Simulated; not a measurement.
# SiO2: what the settings do to the optical spectrum

How far do the settings move the optical read-outs of SiO2?

Main program and level: unnamed code; DFT, LDA, plane-wave PAW, default files, scalar-relativistic, independent-particle optical response without local fields.

### 1. Set-up

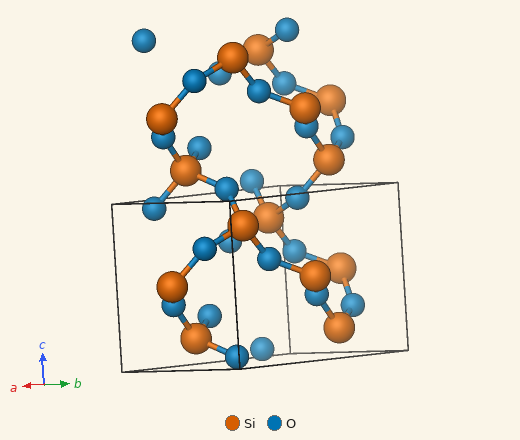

The starting structure, seen slightly off an axis (silicon orange, oxygen blue). 1×1×2 cells are drawn. This picture shows the conventional cell, with its axes. Bonds to atoms that aren't drawn are left out. Some periodic images of atoms are drawn too.

### 2. Spectrum

The spectrum is a sum over vertical transitions between filled and empty bands at the fixed density, so many empty bands are needed.

Contents of input.yaml:

```yaml
crystal:
  lattice:
    - [4.2573816869, -2.4585013378, 0.0]
    - [4.2573816869, 2.4585013378, 0.0]
    - [0.0, 0.0, 5.407]
  atoms:
    - { symbol: Si, position: [0.0, 0.5299, 0.8333] }
    - { symbol: Si, position: [0.52995, 0.47005, 0.5] }
    - { symbol: Si, position: [0.4701, 0.0, 0.1667] }
    - { symbol: O, position: [0.7321, 0.854, 0.9507] }
    - { symbol: O, position: [0.4139, 0.7329, 0.2853] }
    - { symbol: O, position: [0.146, 0.2679, 0.0493] }
    - { symbol: O, position: [0.5863, 0.1464, 0.3807] }
    - { symbol: O, position: [0.8536, 0.4137, 0.6193] }
    - { symbol: O, position: [0.2671, 0.5861, 0.7147] }
kpoints:
  mp_grid: { grid: [6, 6, 5] }
scf:
  occupations: { method: fixed }
hamiltonian:
  xc: lda
  pseudopotentials: { kind: paw }
output:
  optics:
    e_range: [0, 14]
    de: 0.05
    sigma: 0.1
    nscf_kmesh: { grid: [6, 6, 4] }
    bands: { spectra_wanted_up_to: 14 }
```

On the command line:

```
dft run input.yaml --threads 4 --pin off --max-ram 8192MiB --backend cpu --events-out ev --progress --plain --runs-dir out
```

Numbers of over 12 decimals in the logs are rounded to 6 here.

The log of the run:

```text
[...]
Crystal: 9 atoms, lattice volume = 113.188 Å³
Basis set: ecut = 420 eV, 2209 PW (Γ)
Bands: 33, of which v1, the nominal top of the filled ones, is band 24 counted from 1 (23 counted from 0)
[...]
Space group: C2 (ITA 5), of the structure as read, at distance tolerance 4.8e-5 Å
k-points: 55 of 180 (time reversal used)
[...]
preconditioner: auto → Resta (q_TF=auto, 2.365 Å⁻¹)  ε∞=3.1  [insulator: Δε(μ)=5.582 eV  Ē_g=16.585 eV  n_scr=22 (ndim 8)  ℏωp=24.2 eV  f_vac=0.113  ε∞_Penn≈3.1]
[...]
SCF 1 converged in 10 iterations: F = -5168.149600 eV  dr2 = 9.85e-12
[...]
SCF converged after 10 iterations
Free energy (F): -5168.149600 eV
[...]
Fermi energy:    2.195950 eV
[...]
(head of the table of spectra)
# eps_inf(xx yy zz) = 2.624317 2.625894 2.640300
# eps_inf_bands = all
# eps_inf_summed_bands(xx yy zz) = 2.503145 2.504824 2.520648
# eps_inf_completed(xx yy zz) = 2.624317 2.625894 2.640300
# k_sum = mesh_cells
# eps2_relative_error = 0.0011
# eps_inf_relative_error = 0.0053
# f_sum_n_eff(xx yy zz) = 25.234967 25.238183 25.305762 of n_electrons = 48.000000
# f_sum_n_eff_momentum_only(xx yy zz) = 27.671203 27.676137 27.769317
# n_bands = 57
# n_bands_set_by = photon_energy
# valid_up_to_ev = 22.108568
# evaluated_top_ev = 44.350000
# all_electron_strengths = true
# band_completion = completed
# lanczos_steps = 7
# wanted_up_to_ev = 14.000000
# change_inside_cells = 0.0004 (estimated)
```

It took 89 s on 4 threads of Intel Xeon at 2.50GHz (Skylake/Cascade Lake), shared host; peak memory 1.5 GiB.

Numbers from this step:

- electronic dielectric constant ε∞, mean over x, y and z (by symmetry where fewer were run): 2.630
- absorption onset, first axis (α over 10⁴ cm⁻¹, or the direct gap if that lies higher): 7.150 eV
- main peak of Im epsilon, first axis: 10.05 eV
- least direct gap on the mesh: 6.069 eV
- bands summed: 57
- spectra valid up to: 22.11 eV
- program's estimate of the k-sum error in Im epsilon: 0.11 %
- electrons in the f-sum: 25.23

The Im ε has structure finer than the step of the table below, so its rows give means over 0.5 eV, whole bins alone (the curve runs from 0 to 14 eV). Peaks (eV: height): E ∥ x 10.05: 4.16, 12.00: 2.84; E ∥ y 10.05: 4.13, 12.00: 2.86; E ∥ z 9.60: 3.74, 10.65: 3.28, 11.55: 3.43, 12.65: 2.82.

Table of Im ε by photon energy; means over each step:

```
photon energy (eV)    E ∥ x    E ∥ y    E ∥ z
               5.5        0        0        0
               6.0   7.2e-4   9.1e-4   8.2e-5
               6.5  0.00544  0.00614  0.00252
               7.0   0.0411   0.0431   0.0279
               7.5    0.411    0.409    0.434
               8.0    0.739    0.740    0.783
               8.5     1.04     1.04     1.12
               9.0     1.90     1.91     2.67
               9.5     2.88     2.88     3.60
              10.0     3.94     3.92     2.84
              10.5     3.35     3.41     2.92
              11.0     2.61     2.62     2.41
              11.5     2.50     2.47     2.88
              12.0     2.75     2.77     2.44
              12.5     2.45     2.46     2.61
              13.0     2.28     2.27     2.20
              13.5     2.26     2.26     1.86
```

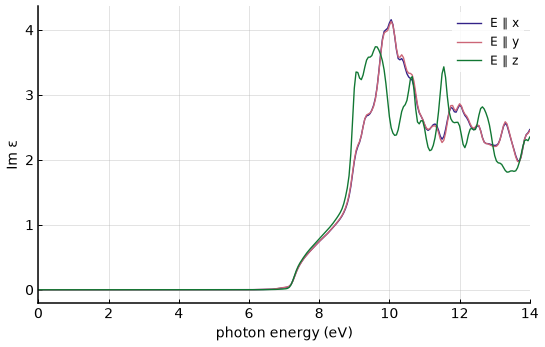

Im ε, plotted against photon energy.

### 3. Scissors of 0.4 eV

A scissors shift moves all empty bands up rigidly, as a cheap stand-in for the quasiparticle correction.

Edit input.yaml of step 2 so:

```diff
@@ -27,2 +27,3 @@
     sigma: 0.1
+    scissors: 0.4
     nscf_kmesh: { grid: [6, 6, 4] }
```

The log of the run:

```text
[...]
Crystal: 9 atoms, lattice volume = 113.188 Å³
Basis set: ecut = 420 eV, 2209 PW (Γ)
Bands: 33, of which v1, the nominal top of the filled ones, is band 24 counted from 1 (23 counted from 0)
[...]
k-points: 55 of 180 (time reversal used)
[...]
SCF 1 converged in 10 iterations: F = -5168.149600 eV  dr2 = 9.85e-12
[...]
SCF converged after 10 iterations
Free energy (F): -5168.149600 eV
[...]
Fermi energy:    2.195950 eV
[...]
(head of the table of spectra)
# eps_inf(xx yy zz) = 2.576613 2.578045 2.591989
# eps_inf_bands = all
# eps_inf_summed_bands(xx yy zz) = 2.451659 2.453268 2.468838
# eps_inf_completed(xx yy zz) = 2.576613 2.578045 2.591989
# k_sum = mesh_cells
# eps2_relative_error = 0.0011
# eps_inf_relative_error = 0.0046
# f_sum_n_eff(xx yy zz) = 24.936917 24.940614 25.033817 of n_electrons = 48.000000
# f_sum_n_eff_momentum_only(xx yy zz) = 27.410087 27.415523 27.544803
# n_bands = 56
# n_bands_set_by = photon_energy
# valid_up_to_ev = 22.496412
# evaluated_top_ev = 44.500000
# all_electron_strengths = true
# band_completion = completed
# lanczos_steps = 8
# wanted_up_to_ev = 14.000000
# change_inside_cells = 0.0004 (estimated)
```

It took 92 s on 4 threads; peak memory 1.5 GiB.

This step gave:

* electronic dielectric constant ε∞, mean over x, y and z (by symmetry where fewer were run): 2.582
* absorption onset, first axis (α over 10⁴ cm⁻¹, or the direct gap if that lies higher): 7.538 eV
* main peak of Im epsilon, first axis: 10.45 eV
* least direct gap on the mesh: 6.469 eV
* bands summed: 56
* spectra valid up to: 22.50 eV
* electrons in the f-sum: 24.94

The runs together, line E ∥ x. The Im ε, E ∥ x by photon energy; read off at these points:

```
photon energy (eV)  base run  scissors of 0.4 eV
              6.00    2.4e-4                   0
              6.50   0.00473             0.00113
              7.00    0.0315             0.00616
              7.50     0.433              0.0413
              8.00     0.742               0.508
              8.50      1.03               0.793
              9.00      1.97                1.09
              9.50      2.77                2.20
             10.00      4.11                2.95
             10.50      3.33                4.08
             11.00      2.54                3.25
             11.50      2.32                2.45
             12.00      2.84                2.47
             12.50      2.52                2.74
             13.00      2.22                2.45
             13.30      2.56                2.23
             13.50      2.25                2.25
             14.00      2.47                2.06
```

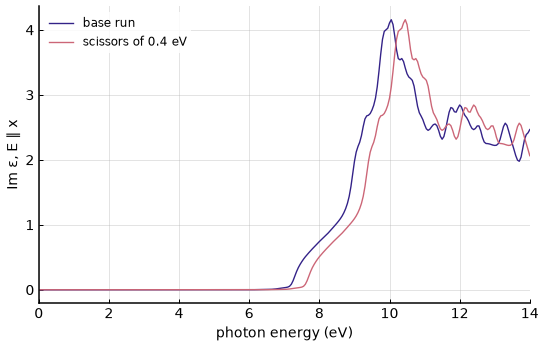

Im ε, E ∥ x against photon energy.

ε∞ goes from 2.63 to 2.58, the least direct gap goes from 6.07 to 6.47 eV, the onset goes from 7.15 to 7.54 eV and the main peak goes from 10.0 to 10.4 eV, at about the same cost.

### 4. Scissors of 0.8 eV

Edit input.yaml of step 3 so:

```diff
@@ -27,3 +27,3 @@
     sigma: 0.1
-    scissors: 0.4
+    scissors: 0.8
     nscf_kmesh: { grid: [6, 6, 4] }
```

The log of the run:

```text
[...]
Crystal: 9 atoms, lattice volume = 113.188 Å³
Basis set: ecut = 420 eV, 2209 PW (Γ)
Bands: 33, of which v1, the nominal top of the filled ones, is band 24 counted from 1 (23 counted from 0)
[...]
k-points: 55 of 180 (time reversal used)
[...]
SCF 1 converged in 10 iterations: F = -5168.149600 eV  dr2 = 9.85e-12
[...]
SCF converged after 10 iterations
Free energy (F): -5168.149600 eV
[...]
Fermi energy:    2.195950 eV
[...]
(head of the table of spectra)
# eps_inf(xx yy zz) = 2.532127 2.533592 2.546616
# eps_inf_bands = all
# eps_inf_summed_bands(xx yy zz) = 2.402851 2.404394 2.419467
# eps_inf_completed(xx yy zz) = 2.532127 2.533592 2.546616
# k_sum = mesh_cells
# eps2_relative_error = 0.0012
# eps_inf_relative_error = 0.0047
# f_sum_n_eff(xx yy zz) = 24.625809 24.629806 24.730339 of n_electrons = 48.000000
# f_sum_n_eff_momentum_only(xx yy zz) = 27.139484 27.145196 27.286174
# n_bands = 55
# n_bands_set_by = photon_energy
# valid_up_to_ev = 22.673431
# evaluated_top_ev = 44.100000
# all_electron_strengths = true
# band_completion = completed
# lanczos_steps = 8
# wanted_up_to_ev = 14.000000
# change_inside_cells = 0.0004 (estimated)
```

Wall time 89 s (4 threads); peak memory 1.4 GiB; 5.8 min of CPU time.

Numbers from this step:

```
electronic dielectric constant ε∞, mean over x, y and z (by symmetry where fewer were run) : 2.537
absorption onset, first axis (α over 10⁴ cm⁻¹, or the direct gap if that lies higher)      : 7.928 eV
main peak of Im epsilon, first axis                                                        : 10.85 eV
least direct gap on the mesh                                                               : 6.869 eV
bands summed                                                                               : 55
spectra valid up to                                                                        : 22.67 eV
program's estimate of the k-sum error in Im epsilon                                        : 0.12 %
electrons in the f-sum                                                                     : 24.63
```

The runs together, line E ∥ x. Table of Im ε, E ∥ x by photon energy; read off at these points:

```
photon energy (eV)  base run  scissors of 0.8 eV
              6.00    2.4e-4                   0
              6.50   0.00473                   0
              7.00    0.0315             0.00217
              7.50     0.433             0.00924
              8.00     0.742              0.0843
              8.50      1.03               0.570
              9.00      1.97               0.845
              9.50      2.77                1.19
             10.00      4.11                2.37
             10.50      3.33                3.37
             10.85      2.72                4.16
             11.00      2.54                3.70
             11.50      2.32                3.13
             12.00      2.84                2.51
             12.50      2.52                2.73
             13.00      2.22                2.65
             13.30      2.56                2.52
             13.50      2.25                2.27
             14.00      2.47                2.41
```

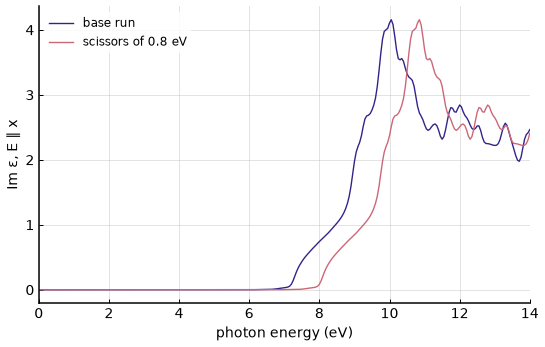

Im ε, E ∥ x against photon energy.

ε∞ goes from 2.63 to 2.54, the least direct gap goes from 6.07 to 6.87 eV, the onset goes from 7.15 to 7.93 eV and the main peak goes from 10.0 to 10.8 eV, at about the same cost.

### 5. Scissors of 1.2 eV

The gap is opened by hand; the transitions move up and the static response falls.

Edit input.yaml of step 4 so:

```diff
@@ -27,3 +27,3 @@
     sigma: 0.1
-    scissors: 0.8
+    scissors: 1.2
     nscf_kmesh: { grid: [6, 6, 4] }
```

The log of the run:

```text
[...]
Crystal: 9 atoms, lattice volume = 113.188 Å³
Basis set: ecut = 420 eV, 2209 PW (Γ)
Bands: 33, of which v1, the nominal top of the filled ones, is band 24 counted from 1 (23 counted from 0)
[...]
k-points: 55 of 180 (time reversal used)
[...]
SCF 1 converged in 10 iterations: F = -5168.149600 eV  dr2 = 9.85e-12
[...]
SCF converged after 10 iterations
Free energy (F): -5168.149600 eV
[...]
Fermi energy:    2.195950 eV
[...]
(head of the table of spectra)
# eps_inf(xx yy zz) = 2.489906 2.491304 2.503973
# eps_inf_bands = all
# eps_inf_summed_bands(xx yy zz) = 2.356144 2.357640 2.373071
# eps_inf_completed(xx yy zz) = 2.489906 2.491304 2.503973
# k_sum = mesh_cells
# eps2_relative_error = 0.0012
# eps_inf_relative_error = 0.0049
# f_sum_n_eff(xx yy zz) = 24.285792 24.290640 24.439057 of n_electrons = 48.000000
# f_sum_n_eff_momentum_only(xx yy zz) = 26.845441 26.851766 27.040853
# n_bands = 54
# n_bands_set_by = photon_energy
# valid_up_to_ev = 22.665687
# evaluated_top_ev = 44.250000
# all_electron_strengths = true
# band_completion = completed
# lanczos_steps = 8
# wanted_up_to_ev = 14.000000
# change_inside_cells = 0.0005 (estimated)
```

Elapsed: 91 s, on 4 threads; peak memory 1.4 GiB.

Numbers from this step:

| Property | Result |
| --- | --- |
| electronic dielectric constant ε∞, mean over x, y and z (by symmetry where fewer were run) | 2.495 |
| absorption onset, first axis (α over 10⁴ cm⁻¹, or the direct gap if that lies higher) | 8.318 eV |
| main peak of Im epsilon, first axis | 11.25 eV |
| least direct gap on the mesh | 7.269 eV |
| bands summed | 54 |
| electrons in the f-sum | 24.29 |

The Im ε, E ∥ x has structure finer than the step of the table below, so its rows give means over 1 eV, whole bins alone (the curve runs from 0 to 14 eV). Peaks (eV: height): base run 10.1: 4.16, 12.0: 2.84; scissors of 1.2 eV 11.2: 4.16, 13.2: 2.84.

The runs together, line E ∥ x. Table of Im ε, E ∥ x by photon energy; means over each step:

```
photon energy (eV)  base run  scissors of 1.2 eV
                 5         0                   0
                 6   0.00125                   0
                 7    0.0977              5.0e-4
                 8     0.737              0.0318
                 9      1.90               0.611
                10      3.62                1.55
                11      2.72                3.46
                12      2.64                2.93
                13      2.35                2.63
```

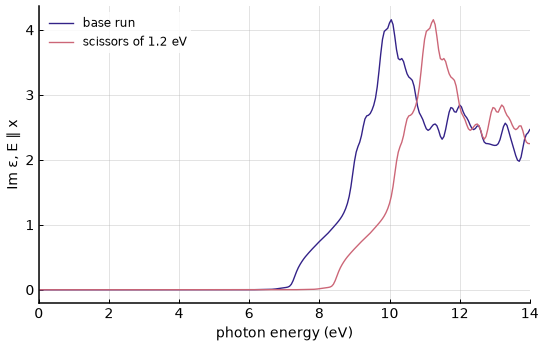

Im ε, E ∥ x against photon energy.

ε∞ goes from 2.63 to 2.50, the least direct gap goes from 6.07 to 7.27 eV, the onset goes from 7.15 to 8.32 eV and the main peak goes from 10.0 to 11.2 eV, at about the same cost.

### 6. Scissors of 1.6 eV

Edit input.yaml of step 5 so:

```diff
@@ -27,3 +27,3 @@
     sigma: 0.1
-    scissors: 1.2
+    scissors: 1.6
     nscf_kmesh: { grid: [6, 6, 4] }
```

The log of the run:

```text
[...]
Crystal: 9 atoms, lattice volume = 113.188 Å³
Basis set: ecut = 420 eV, 2209 PW (Γ)
Bands: 33, of which v1, the nominal top of the filled ones, is band 24 counted from 1 (23 counted from 0)
[...]
k-points: 55 of 180 (time reversal used)
[...]
SCF 1 converged in 10 iterations: F = -5168.149600 eV  dr2 = 9.85e-12
[...]
SCF converged after 10 iterations
Free energy (F): -5168.149600 eV
[...]
Fermi energy:    2.195950 eV
[...]
(head of the table of spectra)
# eps_inf(xx yy zz) = 2.450538 2.451842 2.463853
# eps_inf_bands = all
# eps_inf_summed_bands(xx yy zz) = 2.311319 2.312766 2.329162
# eps_inf_completed(xx yy zz) = 2.450538 2.451842 2.463853
# k_sum = mesh_cells
# eps2_relative_error = 0.0012
# eps_inf_relative_error = 0.0050
# f_sum_n_eff(xx yy zz) = 23.926574 23.931915 24.159723 of n_electrons = 48.000000
# f_sum_n_eff_momentum_only(xx yy zz) = 26.526717 26.533043 26.806400
# n_bands = 53
# n_bands_set_by = photon_energy
# valid_up_to_ev = 22.522686
# evaluated_top_ev = 43.550000
# all_electron_strengths = true
# band_completion = completed
# lanczos_steps = 8
# wanted_up_to_ev = 14.000000
# change_inside_cells = 0.0005 (estimated)
```

Elapsed: 87 s, on 4 threads; peak memory 1.4 GiB.

Read-outs, printed or worked out from the files:

- electronic dielectric constant ε∞, mean over x, y and z (by symmetry where fewer were run): 2.455
- absorption onset, first axis (α over 10⁴ cm⁻¹, or the direct gap if that lies higher): 8.710 eV
- main peak of Im epsilon, first axis: 11.65 eV
- least direct gap on the mesh: 7.669 eV
- bands summed: 53
- spectra valid up to: 22.52 eV
- electrons in the f-sum: 23.93

The Im ε, E ∥ x has structure finer than the step of the table below, so its rows give means over 1 eV, whole bins alone (the curve runs from 0 to 14 eV). Peaks (eV: height): base run 10.1: 4.16, 12.0: 2.84; scissors of 1.6 eV 11.7: 4.16, 13.6: 2.84.

The runs together, line E ∥ x. Im ε, E ∥ x against photon energy; means over each step:

```
photon energy (eV)  base run  scissors of 1.6 eV
                 5         0                   0
                 6   0.00125                   0
                 7    0.0977                   0
                 8     0.737             0.00581
                 9      1.90               0.320
                10      3.62                1.00
                11      2.72                2.76
                12      2.64                3.48
                13      2.35                2.55
```

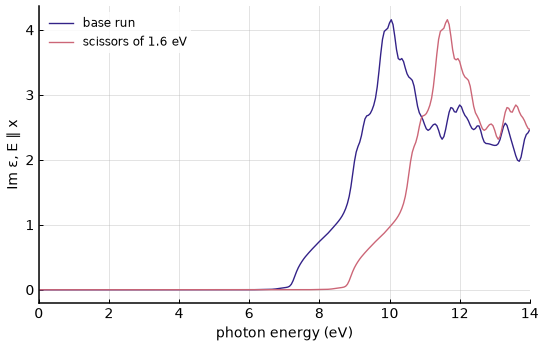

Im ε, E ∥ x against photon energy.

ε∞ goes from 2.63 to 2.46, the least direct gap goes from 6.07 to 7.67 eV, the onset goes from 7.15 to 8.71 eV and the main peak goes from 10.0 to 11.6 eV, at about the same cost.

(Continued in part 2 of 2.)

[Logs are printed without paths, hosts, clocks, repeated set-up lines and the standing remarks that a program may print on its own settings, such as how far it seeks lower states.]

[Hosts, paths, dates, database ids (printed as entryN), source tags and the programs' standing remarks are cut or masked in the printed files.]
